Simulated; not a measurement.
# F_O (+1) in a 72-atom cell of SiO2 (P3_121)

One charge state (+1) of a substitutional impurity in SiO2 (P3_121), run in a cell of 72 host atoms with 1 O taken out and 1 F put in.

Program: an electronic-structure code. Level of theory: plane-wave PAW DFT, r2SCAN; relaxation and single points of a defect supercell at fixed charge in a uniform background. Results are calculated unless marked as measured.

## Step 1: Starting point

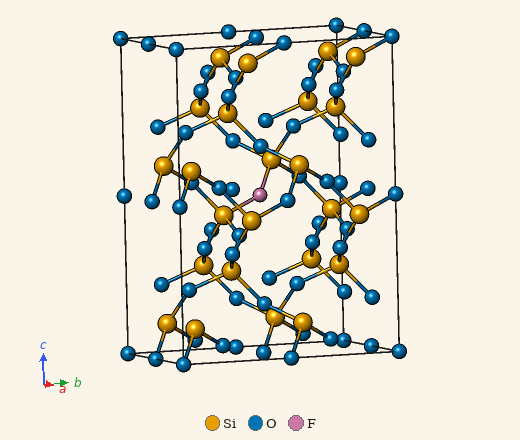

Start, viewed slightly off an axis; silicon orange, oxygen blue, fluorine pink. Bonds to atoms that aren't drawn are left out. Some periodic images of atoms are drawn too.

The cell holds 72 atoms: 24 Si, 47 O and 1 F. Its edges and angles: a = 9.842 Å, b = 9.842 Å, c = 10.833 Å, α = 90.0°, β = 90.0°, γ = 120.0°. It derives from SiO2 (space group P3_121). Nearest the centre at fractional (0.293, 0.428, 0.559): F14 at 0.00 Å, Si10 at 1.61 Å, Si30 at 1.62 Å, O16 at 2.62 Å, O34 at 2.62 Å, O9 at 2.62 Å, O35 at 2.64 Å, O4 at 2.65 Å. The cell carries charge +1.

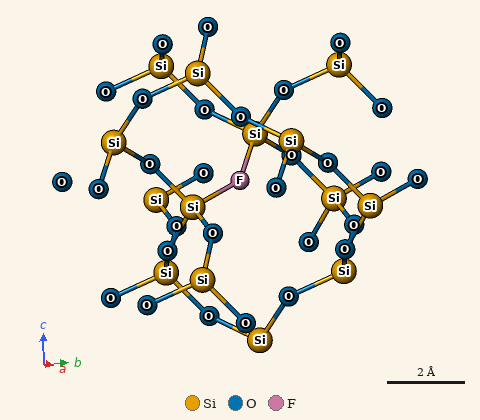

The atoms within 5 Å of the centre. Bonds to atoms that aren't drawn are left out.

Structure file:

```xyz
72
Lattice="9.8422 0.0000 0.0000 -4.9211 8.5236 0.0000 0.0000 0.0000 10.8331" Properties=species:S:1:pos:R:3 pbc="T T T"
Si    1.3066    2.2631    0.0000
Si   -1.1539    1.9987    3.6110
Si    2.3079    0.0000    1.8055
O     0.3072    1.7610    4.2497
O     0.7818    3.6474    0.6387
O    -1.0891    3.1152    2.4442
O     1.3715    1.1466    1.1668
O     3.2424    0.6144    2.9723
O     2.7678    2.5008    4.7778
Si    1.3066    2.2631    5.4165
Si   -1.1539    1.9987    9.0276
Si    2.3079    0.0000    7.2220
O     0.3072    1.7610    9.6663
F     0.7818    3.6474    6.0552
O    -1.0891    3.1152    7.8608
O     1.3715    1.1466    6.5833
O     3.2424    0.6144    8.3889
O     2.7678    2.5008   10.1944
Si   -1.1539    6.5249    0.0000
Si   -3.6145    6.2605    3.6110
Si   -0.1527    4.2618    1.8055
O    -2.1533    6.0228    4.2497
O    -1.6787    7.9092    0.6387
O    -3.5496    7.3770    2.4442
O    -1.0891    5.4084    1.1668
O     0.7818    4.8762    2.9723
O     0.3072    6.7626    4.7778
Si   -1.1539    6.5249    5.4165
Si   -3.6145    6.2605    9.0276
Si   -0.1527    4.2618    7.2220
O    -2.1533    6.0228    9.6663
O    -1.6787    7.9092    6.0552
O    -3.5496    7.3770    7.8608
O    -1.0891    5.4084    6.5833
O     0.7818    4.8762    8.3889
O     0.3072    6.7626   10.1944
Si    6.2277    2.2631    0.0000
Si    3.7672    1.9987    3.6110
Si    7.2290    0.0000    1.8055
O     5.2283    1.7610    4.2497
O     5.7029    3.6474    0.6387
O     3.8320    3.1152    2.4442
O     6.2926    1.1466    1.1668
O     8.1635    0.6144    2.9723
O     7.6889    2.5008    4.7778
Si    6.2277    2.2631    5.4165
Si    3.7672    1.9987    9.0276
Si    7.2290    0.0000    7.2220
O     5.2283    1.7610    9.6663
O     5.7029    3.6474    6.0552
O     3.8320    3.1152    7.8608
O     6.2926    1.1466    6.5833
O     8.1635    0.6144    8.3889
O     7.6889    2.5008   10.1944
Si    3.7672    6.5249    0.0000
Si    1.3066    6.2605    3.6110
Si    4.7684    4.2618    1.8055
O     2.7678    6.0228    4.2497
O     3.2424    7.9092    0.6387
O     1.3715    7.3770    2.4442
O     3.8320    5.4084    1.1668
O     5.7029    4.8762    2.9723
O     5.2283    6.7626    4.7778
Si    3.7672    6.5249    5.4165
Si    1.3066    6.2605    9.0276
Si    4.7684    4.2618    7.2220
O     2.7678    6.0228    9.6663
O     3.2424    7.9092    6.0552
O     1.3715    7.3770    7.8608
O     3.8320    5.4084    6.5833
O     5.7029    4.8762    8.3889
O     5.2283    6.7626   10.1944
```

Screening for the image-charge correction: ε∞ = (2.49, 2.49, 2.52), ε0 = (4.64, 4.64, 4.86), computed on the host (DFPT, PBEsol, on the r2SCAN cell), and a cell off the functional's own equilibrium shifts the ionic part.

The cell's shortest repeat is 9.8 Å.

## Step 2: Geometry, r2SCAN

Each atom starts 0.05 Å or so off its site in a random direction. Forces are taken at one point at (¼, ¼, ¼). The cell holds 1 electron fewer than the neutral one, with a uniform background that keeps it neutral on the whole.

Contents of qp1.relax/input.yaml:

```yaml
crystal:
  lattice:
    - [4.92110207, 0.0, 0.0]
    - [-2.46055103, 4.2617994, 0.0]
    - [0.0, 0.0, 5.41653476]
  atoms:
    - { symbol: Si, position: [0.53102872, 0.53102872, 0.0] }
    - { symbol: Si, position: [0.0, 0.46897128, 0.66666667] }
    - { symbol: Si, position: [0.46897128, 0.0, 0.33333333] }
    - { symbol: O, position: [0.26903805, 0.413213, 0.78458424] }
    - { symbol: O, position: [0.586787, 0.85582505, 0.11791757] }
    - { symbol: O, position: [0.14417495, 0.73096195, 0.4512509] }
    - { symbol: O, position: [0.413213, 0.26903805, 0.21541576] }
    - { symbol: O, position: [0.73096195, 0.14417495, 0.5487491] }
    - { symbol: O, position: [0.85582505, 0.586787, 0.88208243] }
  supercell: [2, 2, 2]
  defects: [{ substitution: { at: 13, symbol: F } }]
total_charge: 1
basis:
  ecutwfc: 500
  xc_grid: 2
hamiltonian:
  xc: r2scan
  pseudopotentials: { kind: paw, paw: { folder: soft_1 } }
kpoints:
  mp_grid: { grid: [1, 1, 1], shift: [0.25, 0.25, 0.25] }
scf:
  occupations: { method: fixed }
  max_iter: 80
output:
  forces: true
  charged_corrections: { epsilon: [2.49, 2.49, 2.52], static_epsilon: [4.64, 4.64, 4.86] }
relax:
  f_tol: 0.02
  max_steps: 80
  random_displacement: { amplitude: 0.05, seed: 3009 }
checkpoint:
  write: "../qp1.relax.run"
  compress: false
  write_wavefunctions: true
  write_every: 100000
```

Command:

```console
$ dft run input.yaml --threads 4 --pin off --max-ram 15073MiB --backend cpu --events-out ev --progress --plain --runs-dir out
```

Numbers of over 12 decimals in the logs are rounded to 6 here.

The log of the run:

```text
[... repeated set-up lines and file paths are left out, and long positions are rounded to six places ...]
Engine: dft, aarch64-unknown-linux-gnu
Pseudopotentials: kind: paw
Pseudopotential: Si, paw, valence charge 4, recommended cutoff 500 eV (meta_gga), soft_1/Si.paw
Pseudopotential: O, paw, valence charge 6, recommended cutoff 500 eV (meta_gga), soft_1/O.paw
Pseudopotential: F, paw, valence charge 7, recommended cutoff 500 eV (meta_gga), soft_1/F.paw
Functional definition: r2SCAN
  parameter k0 = 0.174
  parameter k1 = 0.065
  parameter a1 = 4.9479
  exchange = r2scan_x(k0 = k0, k1 = k1, a1 = a1)
  correlation = r2scan_c
Crystal: 72 atoms, lattice volume = 908.797 Å³
Basis set: ecut = 500 eV, 23025 PW (Γ), exchange–correlation on 144×144×160 points (8 copies of the dense FFT grid, shifted against one another)
Bands: 264, of which v1, the nominal top of the filled ones, is band 192 counted from 1 (191 counted from 0)
Symmetry: 1 space group operations
k-points: 1
Non-local potential: Si, projectors of the file, l = 0: 2, l = 1: 2, l = 2: 1
Non-local potential: O, projectors of the file, l = 0: 2, l = 1: 2, l = 2: 1
Non-local potential: F, projectors of the file, l = 0: 2, l = 1: 2, l = 2: 1
PAW form: soft (Blöchl's): semilocal exchange-correlation on the pseudo side does not see the compensation charge
PAW frozen core: Si, regenerated for the run's functional (the file was generated under x = pbe(κ = 0.804, μ = 0.219515), c = pbe(β = 0.066725))
PAW frozen core: O, regenerated for the run's functional (the file was generated under x = pbe(κ = 0.804, μ = 0.219515), c = pbe(β = 0.066725))
PAW frozen core: F, regenerated for the run's functional (the file was generated under x = pbe(κ = 0.804, μ = 0.219515), c = pbe(β = 0.066725))
PAW one-centre angular grid: Si, 302 points (default); XC on 160 Gauss nodes
PAW one-centre angular grid: O, 302 points (default); XC on 160 Gauss nodes
PAW one-centre angular grid: F, 302 points (default); XC on 160 Gauss nodes
Initial density: superposition of atomic densities (chi_scale 0.1, normalization cell, long waves kept (reshape's long-wave potential 0.30 eV rms))
Initial wavefunctions: pseudopotential atomic-orbital guess
Functional: x = r2scan, c = r2scan; τ floored in thin density (d = 2e-4 eV/Å³)
SCF iter   1: F=—  HF=-43003.179033 eV  |F-HF|=—  |Δ(HF+E_count)|=         —  Δρ=1.39e-1  dr2=1.71e2  dr2_τ=1.73e1  ethr=3.10e-3  ⟨swp⟩=7.0  Hψ=870  notcnv=0  defer=69
preconditioner: auto → Resta (q_TF=auto, 2.363 Å⁻¹)  ε∞=2.5  [insulator: Δε(μ)=7.437 eV  Ē_g=19.413 eV  n_scr=212 (ndim 8)  ℏωp=24.1 eV  f_vac=0.004  ε∞_Penn≈2.5]
SCF iter   2: F=—  HF=-42960.274864 eV  |F-HF|=—  |Δ(HF+E_count)|=    4.29e1  Δρ=4.65e-2  dr2=1.17e1  dr2_τ=3.35e0  ethr=3.10e-3  ⟨swp⟩=5.0  Hψ=621  notcnv=0  defer=70
SCF iter   3: F=—  HF=-42962.390712 eV  |F-HF|=—  |Δ(HF+E_count)|=    2.12e0  Δρ=2.29e-2  dr2=3.13e0  dr2_τ=1.95e-1  ethr=3.04e-3  ⟨swp⟩=4.0  Hψ=475  notcnv=0  defer=69
SCF iter   4: F=—  HF=-42962.597000 eV  |F-HF|=—  |Δ(HF+E_count)|=   2.06e-1  Δρ=4.18e-3  dr2=9.71e-2  dr2_τ=1.17e-2  ethr=8.16e-4  ⟨swp⟩=6.0  Hψ=356  notcnv=0  defer=70
SCF iter   5: F=—  HF=-42962.592296 eV  |F-HF|=—  |Δ(HF+E_count)|=   4.70e-3  Δρ=1.40e-3  dr2=1.22e-2  dr2_τ=1.51e-3  ethr=2.53e-5  ⟨swp⟩=5.0  Hψ=615  notcnv=0  defer=70
SCF iter   6: F=—  HF=-42962.596780 eV  |F-HF|=—  |Δ(HF+E_count)|=   4.48e-3  Δρ=3.57e-4  dr2=9.34e-4  dr2_τ=1.09e-4  ethr=3.18e-6  ⟨swp⟩=4.0  Hψ=393  notcnv=0  defer=70
SCF iter   7: F=—  HF=-42962.597968 eV  |F-HF|=—  |Δ(HF+E_count)|=   1.19e-3  Δρ=1.45e-4  dr2=1.48e-4  dr2_τ=1.72e-5  ethr=2.43e-7  ⟨swp⟩=3.0  Hψ=392  notcnv=0  defer=70
SCF iter   8: F=-42962.597986 eV  HF=-42962.597980 eV  |F-HF|=5.62e-6  |Δ(HF+E_count)|=   1.19e-5  Δρ=2.96e-5  dr2=5.42e-6  dr2_τ=5.32e-7  ethr=2.60e-9  ⟨swp⟩=4.0  Hψ=1131  notcnv=0
SCF 1 converged in 8 iterations: F = -42962.597986 eV  dr2 = 5.42e-6
  greatest PAW one-centre occupation: 0.936 electrons in one spin orbital (limit 2), on the F atom at site 13 (counted from 0), in its partial waves of l = 0
relax step   1: F+E_penalty+E_count = -42962.59798592 eV  Δ(F+E_penalty+E_count) = +0.000e0 eV  max|allowed force component| = 7.235e0 eV/Å  Δτ_max = 0.0000 Å  (8 SCF iters, dr2 threshold 1.00e-5 eV, accepted)
[... the SCF cycles and remarks between the steps are left out from here to the last step ...]
relax step   2: F+E_penalty+E_count = -42965.35926393 eV  Δ(F+E_penalty+E_count) = -2.761e0 eV  max|allowed force component| = 4.566e0 eV/Å  Δτ_max = 0.0712 Å  (6 SCF iters, dr2 threshold 1.00e-4 eV, accepted)
relax step   3: F+E_penalty+E_count = -42967.39832688 eV  Δ(F+E_penalty+E_count) = -2.039e0 eV  max|allowed force component| = 2.601e-1 eV/Å  Δτ_max = 0.1662 Å  (6 SCF iters, dr2 threshold 1.00e-4 eV, accepted)
relax step   4: F+E_penalty+E_count = -42967.41624292 eV  Δ(F+E_penalty+E_count) = -1.792e-2 eV  max|allowed force component| = 1.417e-1 eV/Å  Δτ_max = 0.2000 Å  (7 SCF iters, dr2 threshold 4.23e-6 eV, accepted)
relax step   5: F+E_penalty+E_count = -42967.44457327 eV  Δ(F+E_penalty+E_count) = -2.833e-2 eV  max|allowed force component| = 6.656e-2 eV/Å  Δτ_max = 0.1042 Å  (8 SCF iters, dr2 threshold 1.26e-6 eV, accepted)
relax step   6: F+E_penalty+E_count = -42967.44606653 eV  Δ(F+E_penalty+E_count) = -1.493e-3 eV  max|allowed force component| = 2.612e-2 eV/Å  Δτ_max = 0.0201 Å  (6 SCF iters, dr2 threshold 9.77e-7 eV, accepted)
SCF iter   1: F=—  HF=-42967.444109 eV  |F-HF|=—  |Δ(HF+E_count)|=         —  Δρ=5.25e-4  dr2=1.65e-3  dr2_τ=1.97e-2  ethr=4.23e-6  ⟨swp⟩=5.0  Hψ=525  notcnv=0  defer=70
SCF iter   2: F=—  HF=-42967.445652 eV  |F-HF|=—  |Δ(HF+E_count)|=   1.54e-3  Δρ=3.03e-4  dr2=5.95e-4  dr2_τ=2.78e-5  ethr=4.29e-7  ⟨swp⟩=2.0  Hψ=466  notcnv=0  defer=70
SCF iter   3: F=—  HF=-42967.445565 eV  |F-HF|=—  |Δ(HF+E_count)|=   8.72e-5  Δρ=9.66e-5  dr2=4.80e-5  dr2_τ=9.52e-6  ethr=1.55e-7  ⟨swp⟩=2.0  Hψ=388  notcnv=0  defer=70
SCF iter   4: F=—  HF=-42967.446300 eV  |F-HF|=—  |Δ(HF+E_count)|=   7.35e-4  Δρ=3.78e-5  dr2=5.92e-6  dr2_τ=6.77e-7  ethr=1.25e-8  ⟨swp⟩=2.0  Hψ=388  notcnv=0  defer=68
SCF iter   5: F=—  HF=-42967.446303 eV  |F-HF|=—  |Δ(HF+E_count)|=   2.81e-6  Δρ=1.25e-5  dr2=9.60e-7  dr2_τ=1.34e-7  ethr=1.54e-9  ⟨swp⟩=2.0  Hψ=388  notcnv=0  defer=68
SCF iter   6: F=-42967.446303 eV  HF=-42967.446303 eV  |F-HF|=1.23e-8  |Δ(HF+E_count)|=   2.30e-9  Δρ=3.00e-6  dr2=5.57e-8  dr2_τ=3.96e-9  ethr=2.60e-11  ⟨swp⟩=3.0  Hψ=992  notcnv=0
SCF 7 converged in 6 iterations: F = -42967.446303 eV  dr2 = 5.57e-8
relax step   7: F+E_penalty+E_count = -42967.44630311 eV  Δ(F+E_penalty+E_count) = -2.366e-4 eV  max|allowed force component| = 7.236e-3 eV/Å  Δτ_max = 0.0070 Å  (6 SCF iters, accepted)
NSCF: frozen V_eff on 1 k-points
the band table was solved once a step of the walk had ended and its energy, with any forces and stress, was formed, with the checks that follow a solve (1436 applications of the Hamiltonian). They found nothing against the state; [...]
iter 1 solved again at ethr=1.45e-11 eV; its pass at ethr=3.10e-3 eV (dr2=5.58e-8 eV) is discarded
SCF iter   1: F=—  HF=-42967.446303 eV  |F-HF|=—  |Δ(HF+E_count)|=         —  Δρ=3.01e-6  dr2=5.58e-8  dr2_τ=3.97e-9  ethr=1.45e-11  ⟨swp⟩=1.0  Hψ=734  notcnv=0
SCF iter   2: F=-42967.446303 eV  HF=-42967.446303 eV  |F-HF|=5.60e-10  |Δ(HF+E_count)|=  9.97e-10  Δρ=1.40e-6  dr2=1.38e-8  dr2_τ=4.77e-10  ethr=1.45e-11  ⟨swp⟩=4.0  Hψ=679  notcnv=0
SCF 8 converged in 2 iterations: F = -42967.446303 eV  dr2 = 1.38e-8
NSCF: frozen V_eff on 1 k-points
the band table was solved once a step of the walk had ended and its energy, with any forces and stress, was formed, with the checks that follow a solve (933 applications of the Hamiltonian). They found nothing against the state; [...]
SCF converged after 2 iterations
Free energy (F): -42967.446303 eV
Harris-Foulkes:  -42967.446303 eV  (|F-HF|=5.60e-10)
Internal energy: -42967.446303 eV  (E = F + TS)
E sigma→0 (E₀):  -42967.446303 eV
Fermi energy:    2.043921 eV
--- Per-component energies (eV) ---
  E_band       = -1982.882698
  E_kinetic    = 9414.330191
  E_local      = -23694.680632  (includes V_loc(G=0)·N_el)
  E_nonlocal   = 3022.938030
  E_hartree    = 8701.795611
  E_xc         = -4716.950619
  E_vxc        = -6218.823899  (∫ρ·V_xc dr)
  E_paw        = -20445.908743  (= ΣΔE_a)
  E_vpaw       = -2300.387442  (= ΣTr[D̂ρ^β])
  E_aug_tail   = 0.013747  (compensation charges beyond the density's cutoff)
  E_vtau       = 390.135965  (kinetic-family band-sum trace: ∫τ·v_τ [+ j·A + Jᵃ·Aᵃ] dr)
  E_ewald      = -15245.616869
  E_core_change = -3.367019  (= ΣΔE_core)
  E_smearing   = -0.000000  (= −TS)
  E_closure    = -0.000000  (closes the sum)
  E_deformation_potential = 11.841002  (in the stress; not in F)
  Σ components = -42967.446303   (vs F -42967.446303, Δ=0.00e0)
--- Forces (eV/Å), atoms counted from 1 ---
  atom   1  Si    -0.00010549     0.00076866    -0.00020409
  atom   2  Si     0.00134699    -0.00109786    -0.00052139
  [... 1 atom left out ...]
  atom   4  O      0.00039550     0.00029197     0.00027211
  [... 4 atoms left out ...]
  atom   9  O     -0.00053582     0.00061033    -0.00039810
  atom  10  Si    -0.00347968     0.00279799     0.00085392
  [... 3 atoms left out ...]
  atom  14  F     -0.00116437    -0.00723425    -0.00074250
  atom  15  O     -0.00037167     0.00181975    -0.00062119
  atom  16  O     -0.00049914     0.00249234    -0.00086272
  [... 9 atoms left out ...]
  atom  26  O      0.00066956    -0.00005324    -0.00006683
  [... 3 atoms left out ...]
  atom  30  Si     0.00098962     0.00067872     0.00055340
  [... 3 atoms left out ...]
  atom  34  O     -0.00098410    -0.00098929     0.00041644
  atom  35  O     -0.00086515    -0.00209697    -0.00100210
  [... 37 atoms left out ...]
  max |Σ_I F_I| component: 8.95e-4 eV/Å
--- Charged-cell corrections in eV (Makov–Payne, q = +1.000 e, ε = [4.640, 4.640, 4.860]) ---
  F (periodic)     = -42967.446303  (uncorrected; the corrections below are reported, never added to it)
  E_corr1          = +0.447975  (monopole, q²α_M/2ε̄L, of the cell on which ε is isotropic)
  F Makov-Payne    = -42966.998329  (F + E_corr1; no measured alignment; for a localised charge, not one spread in a band: unchecked)
  no potential alignment in this run, which stands beside a crystal: run the host's input off dft write-host-input, and read the two finished runs by dft place-levels (neither reads a slab, a wire or a sheet, whose cell leaves a vacuum)
--- Band table (eV) ---
  k-point 0: bands = ["-24.6906", "-18.2899", "-18.1896", "-18.0129", [... 256 left out ...] "14.8613", "14.9449", "14.9858", "15.0323"]
--- Relaxed structure (7 steps of the walk, 7 accepted, 0 SCFs on fresh bases) ---
  F+E_penalty+E_count = -42967.44630311 eV   max|allowed force component| = 7.236e-3 eV/Å
  atoms:
    - { symbol: Si, position: [0.267040, 0.267053, 0.001301] }
    - { symbol: Si, position: [-0.004388, 0.238139, 0.331933] }
    [... 1 atom left out ...]
    - { symbol: O, position: [0.131633, 0.213576, 0.396067] }
    [... 4 atoms left out ...]
    - { symbol: O, position: [0.428145, 0.295421, 0.438180] }
    - { symbol: Si, position: [0.262374, 0.248748, 0.494928] }
    [... 3 atoms left out ...]
    - { symbol: F, position: [0.297330, 0.422149, 0.565165] }
    - { symbol: O, position: [0.073417, 0.358561, 0.722450] }
    - { symbol: O, position: [0.207934, 0.132920, 0.609169] }
    [... 9 atoms left out ...]
    - { symbol: O, position: [0.364230, 0.572312, 0.275944] }
    [... 3 atoms left out ...]
    - { symbol: Si, position: [0.230348, 0.505788, 0.677200] }
    [... 3 atoms left out ...]
    - { symbol: O, position: [0.207894, 0.627176, 0.597986] }
    - { symbol: O, position: [0.369456, 0.573557, 0.773698] }
    [... 37 atoms left out ...]
```

The job ended after 2.5 min (4 threads of Arm Neoverse V1, shared host; peak memory 2.1 GiB).

Step by step:

| step | energy less that of the first step (eV) | largest force component (eV/Å) |
| --- | --- | --- |
| 1 | 0.0000 | 7.2353 |
| 2 | -2.7613 | 4.5664 |
| 3 | -4.8003 | 0.2601 |
| 4 | -4.8183 | 0.1417 |
| 5 | -4.8466 | 0.0666 |
| 6 | -4.8481 | 0.0261 |
| 7 | -4.8483 | 0.0072 |

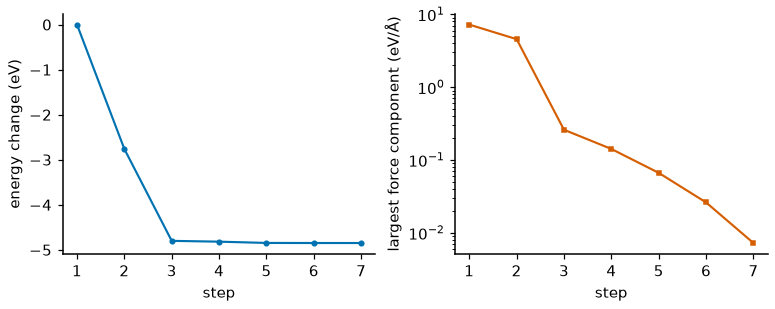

Energy and largest force along the relaxation.

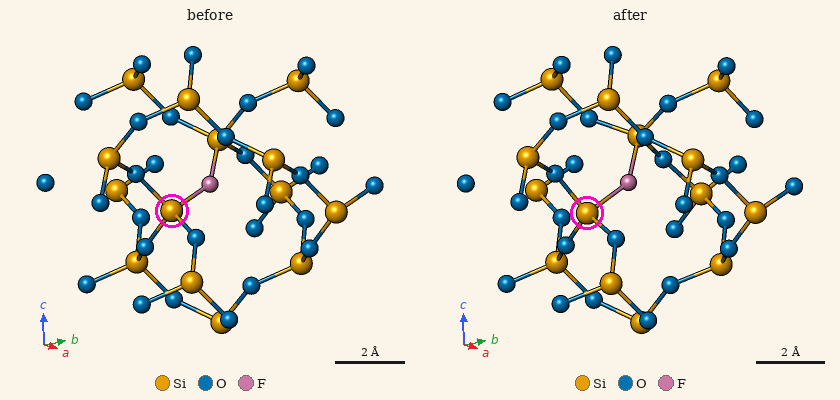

Before and after: the atoms that start within 5 Å of the centre. Si10, which moves most, is ringed if it is among them. Bonds to atoms that aren't drawn are left out.

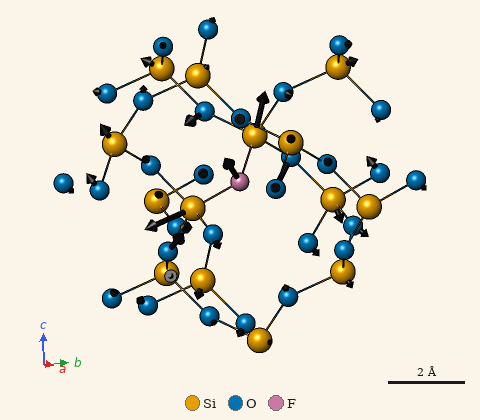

Displacements in the relaxation from the typed sites near the centre, exaggerated, the mean shift taken out; the longest in the cell stands for 0.16 Å. Bonds to atoms that aren't drawn are left out.

The atoms that moved most (Å, from the sites as typed, ahead of the random displacement, the mean shift of all atoms taken out):

```
atom      dx      dy      dz  length
Si10   0.051  -0.147  -0.052   0.164
Si30  -0.070   0.045   0.117   0.143
 O34   0.048  -0.067  -0.103   0.132
 F14   0.066  -0.053   0.070   0.110
  O4  -0.064   0.055   0.043   0.095
 O15   0.046  -0.063  -0.032   0.085
 Si2  -0.062   0.027  -0.013   0.069
Si12   0.022  -0.035   0.046   0.062
```

The largest force component ends at 0.0072 eV/Å, within the tolerance of 0.02 eV/Å. The energy fell by 4.85 eV, counted from the randomly displaced start.

Neighbours of F14 at the end:

```csv
atom,distance (Å)
Si10,1.739
Si30,1.769
O16,2.569
O9,2.591
O34,2.598
O35,2.602
O15,2.602
O4,2.623
```

(Part 1 of 2 ends here.)

[Logs are printed without paths, hosts, clocks, repeated set-up lines and the standing remarks that a program may print on its own settings, such as how far it seeks lower states.]

[Hosts, paths, dates, database ids (printed as entryN), source tags and the programs' standing remarks are cut or masked in the printed files.]

[A defect's name tells the site on which it was built; relaxed atoms can leave that site.]

[For some hosts the program warned that the k-mesh of the response run may be too coarse for force constants and the static dielectric constant; such warnings are not shown here.]
